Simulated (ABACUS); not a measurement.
System: zincblende GaSb, space group F-43m (No. 216), 2 atoms in the primitive cell. The cell is scaled uniformly. Computed with ABACUS 3.10.1: rSCAN, SG15 ONCV 1.2 PBE, no spin polarisation, no spin-orbit coupling, 5×5×5 k mesh, 1279 eV cutoff, Fermi-Dirac smearing of 0.05 eV.

At 29.20 Å³/atom the lowest conduction level lies −0.17 eV (Γ) above the valence top at Γ.

**How does this level move from 26.91 Å³/atom to 30.34 Å³/atom?**

Γ falls by 0.88 eV. A straight line against ln V has a slope of −7.4 eV at Γ. The gap at Γ closes near 28.54 Å³/atom, by interpolation; on the side of negative values the bands are inverted.

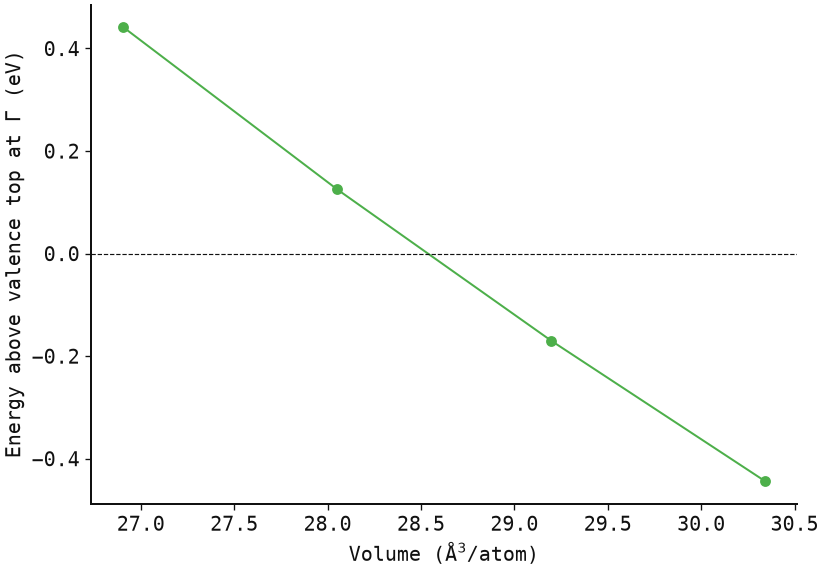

Lowest conduction level at Γ, counted from the valence-band top at Γ. A negative value at Γ means that the s-like level, then filled, lies under the p-like triplet: the bands are inverted and there is no gap.

```csv
volume,Γ (eV)
26.91 Å³/atom,0.44
28.05 Å³/atom,0.12
29.20 Å³/atom,−0.17
30.34 Å³/atom,−0.44
```

The potentials were made for another functional. Spin-orbit coupling is left out, which matters for Sb. LDA, GGA and most meta-GGA functionals understate gaps. Measured GaSb has a positive gap at its own volume; this functional understates it.

Cost: 4 timed runs behind this (rSCAN equation of state; inputs of 2 atoms) took 20 to 26 s of wall time each, on 4 MPI ranks of Intel Xeon Platinum 8488C (Sapphire Rapids). The hosts were shared with other jobs, which can slow a run.
